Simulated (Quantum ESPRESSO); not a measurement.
# BP: band edges, effective masses and transport

Wanted: the gap, valleys, effective masses and constant-relaxation-time transport of BP.

Method: DFT LDA, scalar-relativistic, plane waves, GBRV ultrasoft pseudopotentials, in Quantum ESPRESSO 7.5.

## 1. Starting point

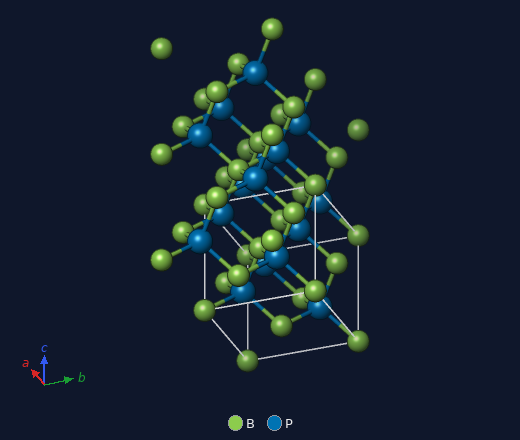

The cell as given, from a free direction (boron green, phosphorus blue). 2×1×2 cells are drawn. This picture shows the conventional cell, with its axes. Bonds to atoms that aren't drawn are left out. Some periodic images of atoms are drawn too.

## 2. A first look on a coarse mesh

A cheap first run: it tells metal from semiconductor and sets the mesh and the occupations of what follows.

The input, probe.in:

```
 &control
    calculation='scf',
    prefix='x',
    outdir='./tmp',
    pseudo_dir='./pseudo',
    tprnfor=.true.,
    tstress=.true.,
    verbosity='high',
 /
 &system
    ibrav=0,
    nat=2,
    ntyp=2,
    ecutwfc=40.0,
    ecutrho=240.0,
    occupations='smearing',
    smearing='gaussian',
    degauss=0.01,
 /
 &electrons
    conv_thr=1.0d-07,
    mixing_beta=0.7,
    electron_maxstep=100,
 /
ATOMIC_SPECIES
 B      10.8100  B.upf
 P      30.9738  P.upf
CELL_PARAMETERS angstrom
     0.000000000    2.269000000    2.269000000
     2.269000000    0.000000000    2.269000000
     2.269000000    2.269000000    0.000000000
ATOMIC_POSITIONS crystal
 B      0.000000000   0.000000000   0.000000000
 P      0.250000000   0.250000000   0.250000000
K_POINTS automatic
 6 6 6 0 0 0
```

The run is started by

```bash
$ OMP_NUM_THREADS=1 mpirun -n 4 pw.x -nk 4 -in probe.in > probe.out
```

Log:

```text
Program PWSCF v.7.5

     This program is part of the open-source Quantum ESPRESSO suite
     for quantum simulation of materials; please cite
         "P. Giannozzi et al., J. Phys.:Condens. Matter 21 395502 (2009);
         "P. Giannozzi et al., J. Phys.:Condens. Matter 29 465901 (2017);
         "P. Giannozzi et al., J. Chem. Phys. 152 154105 (2020);
     in publications or presentations arising from this work. More details at

     Message from routine setup:
     using ibrav=0 with symmetry is DISCOURAGED, use correct ibrav instead

     G-vector sticks info
     --------------------
     sticks:   dense  smooth     PW     G-vecs:    dense   smooth      PW
     Sum         595     409    127                 9841     5329     965

     Using Slab Decomposition

     bravais-lattice index     =            0
     lattice parameter (alat)  =       6.0638  a.u.
     unit-cell volume          =     157.6631 (a.u.)^3
     number of atoms/cell      =            2
     number of atomic types    =            2
     number of electrons       =         8.00
     number of Kohn-Sham states=            8
     kinetic-energy cutoff     =      40.0000  Ry
     charge density cutoff     =     240.0000  Ry
     scf convergence threshold =      1.0E-07
     mixing beta               =       0.7000
     number of iterations used =            8  plain     mixing
     Exchange-correlation=  SLA  PZ   NOGX NOGC
                           (   1   1   0   0   0   0   0)

     celldm(1)=   6.063849  celldm(2)=   0.000000  celldm(3)=   0.000000
     celldm(4)=   0.000000  celldm(5)=   0.000000  celldm(6)=   0.000000

     crystal axes: (cart. coord. in units of alat)
               a(1) = (   0.000000   0.707107   0.707107 )
               a(2) = (   0.707107   0.000000   0.707107 )
               a(3) = (   0.707107   0.707107   0.000000 )

     reciprocal axes: (cart. coord. in units 2 pi/alat)
               b(1) = ( -0.707107  0.707107  0.707107 )
               b(2) = (  0.707107 -0.707107  0.707107 )
               b(3) = (  0.707107  0.707107 -0.707107 )

     PseudoPot. # 1 for B  read from file:
     ./pseudo/B.upf
     Pseudo is Ultrasoft + core correction, Zval =  3.0
     Using radial grid of  781 points,  4 beta functions with:
                l(1) =   0
                l(2) =   0
                l(3) =   1
                l(4) =   1
     Q(r) pseudized with  8 coefficients,  rinner =    1.100   1.100   1.100

     PseudoPot. # 2 for P  read from file:
     ./pseudo/P.upf
     Pseudo is Ultrasoft + core correction, Zval =  5.0
     Using radial grid of  903 points,  6 beta functions with:
                l(1) =   0
                l(2) =   0
                l(3) =   1
                l(4) =   1
                l(5) =   2
                l(6) =   2
     Q(r) pseudized with  8 coefficients,  rinner =    1.300   1.300   1.300
                                                       1.300   1.300

     atomic species   valence    mass     pseudopotential
     B                 3.00    10.81000     B ( 1.00)
     P                 5.00    30.97380     P ( 1.00)

     24 Sym. Ops. (no inversion) found

                                    s                        frac. trans.

      isym =  1     identity

 cryst.   s( 1) = (     1          0          0      )
                  (     0          1          0      )
                  (     0          0          1      )

 cart.    s( 1) = (  1.0000000 -0.0000000  0.0000000 )
                  ( -0.0000000  1.0000000  0.0000000 )
                  ( -0.0000000  0.0000000  1.0000000 )

      isym =  2     180 deg rotation - cart. axis [0,0,1]

 cryst.   s( 2) = (     0          1         -1      )
                  (     1          0         -1      )
                  (     0          0         -1      )

 cart.    s( 2) = ( -1.0000000  0.0000000  0.0000000 )
                  (  0.0000000 -1.0000000  0.0000000 )
                  (  0.0000000 -0.0000000  1.0000000 )

      isym =  3     180 deg rotation - cart. axis [0,1,0]

 cryst.   s( 3) = (     0         -1          1      )
                  (     0         -1          0      )
                  (     1         -1          0      )

 cart.    s( 3) = ( -1.0000000 -0.0000000 -0.0000000 )
                  (  0.0000000  1.0000000 -0.0000000 )
                  (  0.0000000  0.0000000 -1.0000000 )

      isym =  4     180 deg rotation - cart. axis [1,0,0]

 cryst.   s( 4) = (    -1          0          0      )
                  (    -1          0          1      )
                  (    -1          1          0      )

 cart.    s( 4) = (  1.0000000  0.0000000 -0.0000000 )
                  ( -0.0000000 -1.0000000 -0.0000000 )
                  ( -0.0000000 -0.0000000 -1.0000000 )

      isym =  5     120 deg rotation - cart. axis [-1,-1,-1]

 cryst.   s( 5) = (     0          0          1      )
[...]
cart.    s( 5) = (  0.0000000  1.0000000 -0.0000000 )
[...]
isym =  6     120 deg rotation - cart. axis [-1,1,1]

 cryst.   s( 6) = (     1         -1          0      )
[...]
cart.    s( 6) = ( -0.0000000 -1.0000000 -0.0000000 )
[...]
isym =  7     120 deg rotation - cart. axis [1,1,-1]

 cryst.   s( 7) = (    -1          1          0      )
[...]
cart.    s( 7) = ( -0.0000000  1.0000000  0.0000000 )
[...]
isym =  8     120 deg rotation - cart. axis [1,-1,1]

 cryst.   s( 8) = (     0          0         -1      )
[...]
cart.    s( 8) = (  0.0000000 -1.0000000  0.0000000 )
[...]
isym =  9     120 deg rotation - cart. axis [1,1,1]

 cryst.   s( 9) = (     0          1          0      )
[...]
cart.    s( 9) = ( -0.0000000  0.0000000  1.0000000 )
[...]
isym = 10     120 deg rotation - cart. axis [-1,1,-1]

 cryst.   s(10) = (    -1          0          1      )
[...]
cart.    s(10) = (  0.0000000 -0.0000000  1.0000000 )
[...]
isym = 11     120 deg rotation - cart. axis [1,-1,-1]

 cryst.   s(11) = (     1          0         -1      )
[...]
cart.    s(11) = (  0.0000000  0.0000000 -1.0000000 )
[...]
isym = 12     120 deg rotation - cart. axis [-1,-1,1]

 cryst.   s(12) = (     0         -1          0      )
[...]
cart.    s(12) = ( -0.0000000 -0.0000000 -1.0000000 )
[...]
isym = 13     inv. 180 deg rotation - cart. axis [1,1,0]

[...]
occupation numbers
     1.0000   1.0000   1.0000   1.0000   0.0000   0.0000   0.0000   0.0000

          k = 0.1179 0.1179-0.1179 (   661 PWs)   bands (ev):

    -5.8858   6.1980   8.3570   8.3570  12.9976  13.2886  13.2886  17.6234

     occupation numbers
     1.0000   1.0000   1.0000   1.0000   0.0000   0.0000   0.0000   0.0000

          k = 0.2357 0.2357-0.2357 (   658 PWs)   bands (ev):

    -4.4688   2.3114   7.5577   7.5577  12.8916  13.8306  13.8306  18.9492

     occupation numbers
     1.0000   1.0000   1.0000   1.0000   0.0000   0.0000   0.0000   0.0000

          k =-0.3536-0.3536 0.3536 (   652 PWs)   bands (ev):

    -3.0526   0.0039   7.2700   7.2700  12.7833  13.6831  13.6831  18.9402

     occupation numbers
     1.0000   1.0000   1.0000   1.0000   0.0000   0.0000   0.0000   0.0000

          k = 0.2357 0.0000-0.0000 (   673 PWs)   bands (ev):

    -5.7191   7.1163   7.2900   7.2900  11.4076  14.8277  14.8277  15.8414

     occupation numbers
     1.0000   1.0000   1.0000   1.0000   0.0000   0.0000   0.0000   0.0000

          k = 0.3536 0.1179-0.1179 (   675 PWs)   bands (ev):

    -4.5967   3.7332   6.4950   6.5085  11.9035  15.1423  15.5856  15.8937

     occupation numbers
     1.0000   1.0000   1.0000   1.0000   0.0000   0.0000   0.0000   0.0000

          k =-0.2357-0.4714 0.4714 (   678 PWs)   bands (ev):

    -2.9056   0.7096   5.4531   6.4487  12.2461  15.3216  15.4101  17.8436

     occupation numbers
     1.0000   1.0000   1.0000   1.0000   0.0000   0.0000   0.0000   0.0000

          k =-0.1179-0.3536 0.3536 (   672 PWs)   bands (ev):

    -3.4570   1.5530   5.0009   7.1332  12.9066  14.7752  15.2572  18.7465

     occupation numbers
     1.0000   1.0000   1.0000   1.0000   0.0000   0.0000   0.0000   0.0000

          k = 0.0000-0.2357 0.2357 (   662 PWs)   bands (ev):

[...]
occupation numbers
[...]
k = 0.4714 0.0000-0.0000 (   680 PWs)   bands (ev):

[...]
occupation numbers
[...]
k =-0.1179-0.5893 0.5893 (   674 PWs)   bands (ev):

[...]
occupation numbers
[...]
k =-0.0000-0.4714 0.4714 (   680 PWs)   bands (ev):

[...]
occupation numbers
[...]
k =-0.7071 0.0000 0.0000 (   692 PWs)   bands (ev):

    -1.5565   0.5308   4.9101   4.9101  10.3173  10.5575  20.9677  20.9677

     occupation numbers
     1.0000   1.0000   1.0000   1.0000   0.0000   0.0000   0.0000   0.0000

          k =-0.2357-0.4714 0.7071 (   670 PWs)   bands (ev):

    -3.2491   2.5532   4.0115   5.7545  12.9587  14.4448  15.4571  18.4259

     occupation numbers
     1.0000   1.0000   1.0000   1.0000   0.0000   0.0000   0.0000   0.0000

          k =-0.1179-0.3536 0.5893 (   682 PWs)   bands (ev):

    -1.9481   0.9628   3.5255   5.0361  13.4364  14.6734  17.5142  18.0903

     occupation numbers
     1.0000   1.0000   1.0000   1.0000   0.0000   0.0000   0.0000   0.0000

          k =-0.7071 0.2357 0.0000 (   682 PWs)   bands (ev):

    -1.3521   0.9053   3.7085   3.8226  12.7927  13.3628  18.0653  18.6766

     occupation numbers
     1.0000   1.0000   1.0000   1.0000   0.0000   0.0000   0.0000   0.0000

     the Fermi energy is     9.6417 ev

!    total energy              =     -22.00833858 Ry
     estimated scf accuracy    <          5.8E-09 Ry
     smearing contrib. (-TS)   =      -0.00000000 Ry
     internal energy E=F+TS    =     -22.00833858 Ry

     The total energy is F=E-TS. E is the sum of the following terms:
     one-electron contribution =       6.69659575 Ry
     hartree contribution      =       1.26204259 Ry
     xc contribution           =      -8.98373737 Ry
     ewald contribution        =     -20.98323955 Ry

     convergence has been achieved in   6 iterations

     Forces acting on atoms (cartesian axes, Ry/au):

     atom    1 type  1   force =    -0.00000000   -0.00000000   -0.00000000
     atom    2 type  2   force =     0.00000000    0.00000000    0.00000000
     The non-local contrib.  to forces
     atom    1 type  1   force =     0.00000000    0.00000000    0.00000000
     atom    2 type  2   force =     0.00000000    0.00000000    0.00000000
     The ionic contribution  to forces
     atom    1 type  1   force =     0.00000000   -0.00000000   -0.00000000
     atom    2 type  2   force =    -0.00000000   -0.00000000   -0.00000000
     The local contribution  to forces
     atom    1 type  1   force =    -0.00000000    0.00000000   -0.00000000
     atom    2 type  2   force =     0.00000000   -0.00000000   -0.00000000
     The core correction contribution to forces
     atom    1 type  1   force =    -0.00000000    0.00000000    0.00000000
     atom    2 type  2   force =     0.00000000    0.00000000   -0.00000000
     The Hubbard contrib.    to forces
     atom    1 type  1   force =     0.00000000    0.00000000    0.00000000
     atom    2 type  2   force =     0.00000000    0.00000000    0.00000000
     The SCF correction term to forces
     atom    1 type  1   force =    -0.00000000    0.00000000    0.00000000
     atom    2 type  2   force =    -0.00000000    0.00000000   -0.00000000

     Total force =     0.000000     Total SCF correction =     0.000000

     Computing stress (Cartesian axis) and pressure

          total   stress  (Ry/bohr**3)                   (kbar)     P=      -48.05
  -0.00032667   0.00000000  -0.00000000          -48.05        0.00       -0.00
   0.00000000  -0.00032667  -0.00000000            0.00      -48.05       -0.00
  -0.00000000  -0.00000000  -0.00032667           -0.00       -0.00      -48.05

     kinetic stress (kbar)   5532.61      0.00      0.00
                                0.00   5532.61      0.00
                                0.00      0.00   5532.61

     local   stress (kbar)   -876.60     -0.00     -0.00
                               -0.00   -876.60      0.00
                               -0.00      0.00   -876.60

     nonloc. stress (kbar)   3395.95      0.00     -0.00
                                0.00   3395.95     -0.00
                               -0.00      0.00   3395.95

     hartree stress (kbar)    392.51     -0.00      0.00
                               -0.00    392.51     -0.00
                                0.00     -0.00    392.51

     exc-cor stress (kbar)   1180.57      0.00      0.00
                                0.00   1180.57      0.00
                                0.00      0.00   1180.57

     corecor stress (kbar)  -3147.07      0.00     -0.00
                                0.00  -3147.07     -0.00
                               -0.00     -0.00  -3147.07

     ewald   stress (kbar)  -6526.03      0.00      0.00
                                0.00  -6526.03      0.00
                                0.00      0.00  -6526.03

     hubbard stress (kbar)      0.00      0.00      0.00
                                0.00      0.00      0.00
                                0.00      0.00      0.00

     DFT-D   stress (kbar)      0.00      0.00      0.00
[...]
XDM     stress (kbar)      0.00      0.00      0.00
[...]
dft-nl  stress (kbar)      0.00      0.00      0.00
                                0.00      0.00      0.00
                                0.00      0.00      0.00

     TS-vdW  stress (kbar)      0.00      0.00      0.00
                                0.00      0.00      0.00
                                0.00      0.00      0.00

     MDB     stress (kbar)      0.00      0.00      0.00
                                0.00      0.00      0.00
                                0.00      0.00      0.00

     3D-RISM stress (kbar)      0.00      0.00      0.00
                                0.00      0.00      0.00
                                0.00      0.00      0.00

     Writing all to output data dir ./tmp/x.save/ :
     XML data file, charge density, pseudopotentials, collected wavefunctions

   JOB DONE.
```

Run time: 1.5 s. Hardware: 4 MPI ranks of Intel Xeon Platinum 8375C at 2.90GHz (Ice Lake), shared host; peak memory 0.08 GiB.

A gap read on the k-mesh alone can miss the band edges.

This step gave:

| Item | Value |
| --- | --- |
| free energy | -299.4387 eV |
| energy per atom | -149.7194 eV |
| volume per atom | 11.68 Å³ |
| pressure | -4.805 GPa |
| gap on the ground-state mesh | 1.298 eV |

The cell starts stretched (-4.8 GPa), and the mesh shows a gap of 1.30 eV.

[end of part 1 of 5]

[Launcher and loader lines and one remark on files are left out of these logs.]

[Logs are printed without paths, hosts, clocks, repeated set-up lines and the standing remarks that a program may print on its own settings, such as how far it seeks lower states.]

[Hosts, paths, dates, database ids (printed as entryN), source tags and the programs' standing remarks are cut or masked in the printed files.]
